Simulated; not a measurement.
# Energy of TiAl along a shift of atoms along one path

System: TiAl (2 atoms in the cell).
Method: DFT LDA, scalar-relativistic, plane waves, PAW, no spin polarisation.

The 5 runs differ only in the geometry, by a shift of atoms along one path in a fixed cell. The shift s is measured from run 3: Al2 moves along the Cartesian direction (0.00, 1.00, 0.00), and Ti1 with it in fixed proportion. The structure derives from a Materials Project entry.

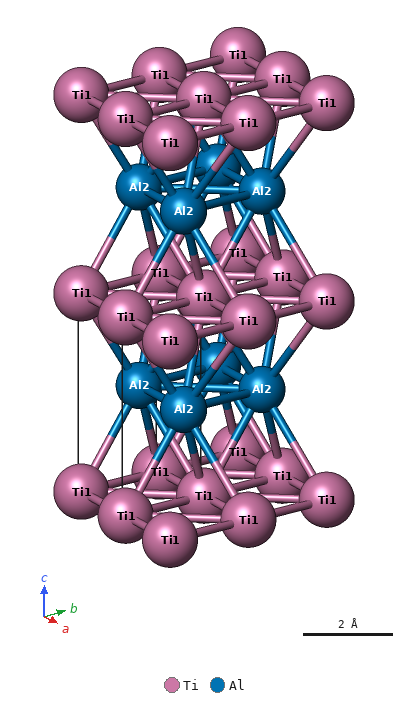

Figure 1. The structure of run 3 (ball-and-stick view of the cell of the calculation, repeated 2 × 2 × 2, seen slightly off an axis; atoms are numbered from 1 in the order of the input).

**Input of run 3**
```yaml
crystal:
  lattice:
    - [2.8119099887, 0.0, 0.0]
    - [-1.4059549943, 2.4351854834, 0.0]
    - [0.0, 0.0, 4.5908878731]
  atoms:
    - { symbol: Ti, position: [0.0413325801, 0.0185177595, 0.0] }
    - { symbol: Al, position: [0.2600066542, 0.6338149597, 0.5] }
basis:
  ecutwfc: 520.0
kpoints:
  mp_grid: { grid: [18, 18, 10] }
hamiltonian:
  xc: lda
scf:
  occupations: { method: gaussian, width: 0.15 }
output:
  forces: true
  stress: true
  eigenvalues: true
```

Command:
```bash
dft run input.yaml --threads 1 --pin off --max-ram 2048MiB --backend cpu --events-out ev --progress --plain --runs-dir out
```

Lattice vectors (Å) and fractional positions of run 3:
```
   2.811910    0.000000    0.000000
  -1.405955    2.435185    0.000000
   0.000000    0.000000    4.590888
Ti  0.041333  0.018518  0.000000
Al  0.260007  0.633815  0.500000
```

Run 4 differs from it as follows:
```diff
-    - { symbol: Ti, position: [0.0413325801, 0.0185177595, 0.0] }
-    - { symbol: Al, position: [0.2600066542, 0.6338149597, 0.5] }
+    - { symbol: Ti, position: [0.0320737004, 0.0, 0.0] }
+    - { symbol: Al, position: [0.2764325077, 0.6666666667, 0.5] }
```

**Results, with one run withheld**

```csv
run,shift s of Al2 (Å),"free energy per atom, from the lowest run given (meV)",pressure (GPa),force along the path (eV/Å)
1,−0.1600,62.88,1.64,1.394
2,−0.0800,19.51,0.91,0.778
3,0.0000,0.00,0.58,0.211
4,0.0800,?,?,?
5,0.1600,18.53,0.87,−0.583
```

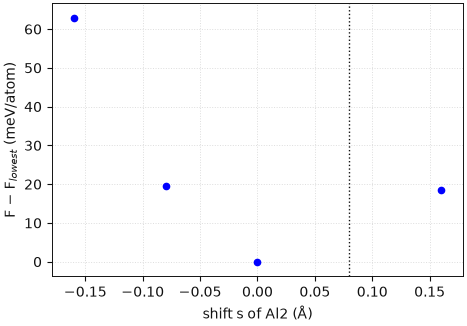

Figure 2. Free energy per atom of the runs given; the dotted line marks run 4.

What should run 4 give?

A quadratic polynomial in the coordinate, fitted to the 4 runs given, misses them by at most 1.02 meV per atom. With x = s + 0.0200, it reads F = 2.6207 − 201.6 x + 1615 x² (meV per atom). At run 4 it gives −1.39 meV per atom, and the run itself gives 1.28. The slope of the fit gives a force −dF/ds of −0.243 eV/Å along the path (summed over the atoms that move), and the printed forces give −0.255 eV/Å. The fit has its minimum at s = 0.0424 Å. So low a polynomial doesn't follow these energies more closely.

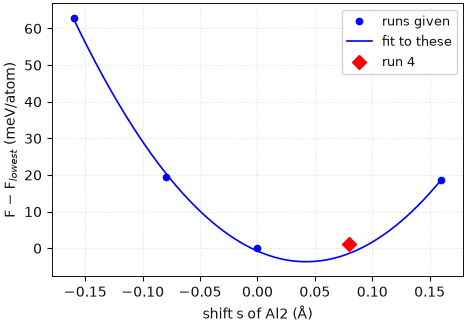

Figure 3. The fit and the withheld run.

**Output, shortened to warnings, some set-up lines, iterations and results (run 4)**
```
Basis set: ecut = 520 eV, 833 PW (Γ)
Symmetry: 2 space group operations
k-points: 984 of 3240 (time reversal used)
Initial density: superposition of atomic densities (neutral atoms: chi_scale 0, normalization atom), corrected by the library's trained network
[...]
SCF iter   1: F=—  HF=-2963.643641 eV  |F-HF|=—  |Δ(HF+E_count)|=         —  Δρ=8.16e-3  dr2=2.50e-2  ethr=1.77e-3  ⟨swp⟩=5.0  Hψ=59749  notcnv=0
SCF iter   2: F=—  HF=-2963.640757 eV  |F-HF|=—  |Δ(HF+E_count)|=   2.88e-3  Δρ=5.05e-3  dr2=1.23e-2  ethr=1.67e-4  ⟨swp⟩=1.0  Hψ=19680  notcnv=0
SCF iter   3: F=—  HF=-2963.638583 eV  |F-HF|=—  |Δ(HF+E_count)|=   2.17e-3  Δρ=9.60e-4  dr2=5.74e-4  ethr=8.23e-5  ⟨swp⟩=2.0  Hψ=14020  notcnv=0
SCF iter   4: F=—  HF=-2963.638430 eV  |F-HF|=—  |Δ(HF+E_count)|=   1.54e-4  Δρ=2.38e-4  dr2=1.45e-5  ethr=3.83e-6  ⟨swp⟩=2.3  Hψ=16086  notcnv=0
SCF iter   5: F=—  HF=-2963.638427 eV  |F-HF|=—  |Δ(HF+E_count)|=   2.72e-6  Δρ=3.95e-5  dr2=3.33e-7  ethr=9.65e-8  ⟨swp⟩=2.4  Hψ=18873  notcnv=0
SCF iter   6: F=-2963.638427 eV  HF=-2963.638427 eV  |F-HF|=4.94e-10  |Δ(HF+E_count)|=   2.05e-9  Δρ=4.87e-6  dr2=4.39e-9  ethr=6.67e-10  ⟨swp⟩=5.1  Hψ=46314  notcnv=0
SCF 1 converged in 6 iterations: F = -2963.638427 eV  dr2 = 4.39e-9
SCF converged after 6 iterations
Free energy (F): -2963.638427 eV
Harris-Foulkes:  -2963.638427 eV  (|F-HF|=4.94e-10)
Internal energy: -2963.611830 eV  (E = F + TS)
E sigma→0 (E₀):  -2963.625129 eV
Entropy (-TS):   -0.026596 eV (-13.298 meV/atom)
Fermi energy:    10.958938 eV
--- Per-component energies (eV) ---
  E_band       = -158.824322
  E_kinetic    = 297.820460
  E_local      = -1135.919816  (includes V_loc(G=0)·N_el)
  E_nonlocal   = 23.592239
  E_hartree    = 492.062429
  E_xc         = -136.968541
  E_vxc        = -152.171284  (∫ρ·V_xc dr)
  E_paw        = -1442.787381  (= ΣΔE_a)
  E_vpaw       = -176.270992  (= ΣTr[D̂ρ^β])
  E_aug_tail   = 0.000056  (compensation charges beyond the density's cutoff)
  E_ewald      = -1061.792944
  E_core_change = 0.381667  (= ΣΔE_core)
  E_smearing   = -0.026596  (= −TS)
  E_closure    = 0.000000  (closes the sum)
  Σ components = -2963.638427   (vs F -2963.638427, Δ=0.00e0)
--- Forces (eV/Å), atoms counted from 1 ---
  atom   1  Ti    -0.51325163     0.16277673     0.00000000
  atom   2  Al     0.51327332    -0.16278362     0.00000000
  max |Σ_I F_I| component: 2.17e-5 eV/Å
--- Stress (GPa, compression-positive) ---
       -0.364242      -4.095063       0.000000
       -4.095063       0.346935       0.000000
        0.000000       0.000000       1.783647
  P = ⅓ Tr σ = 0.5888 GPa (5.888 kbar)
```

Run times: 5 timed runs behind this (LDA single point; inputs of 2 atoms) needed 19 s of wall time each, on one thread of Intel Xeon 6975P-C (Granite Rapids). The hosts were shared with other jobs. The program was a development build.
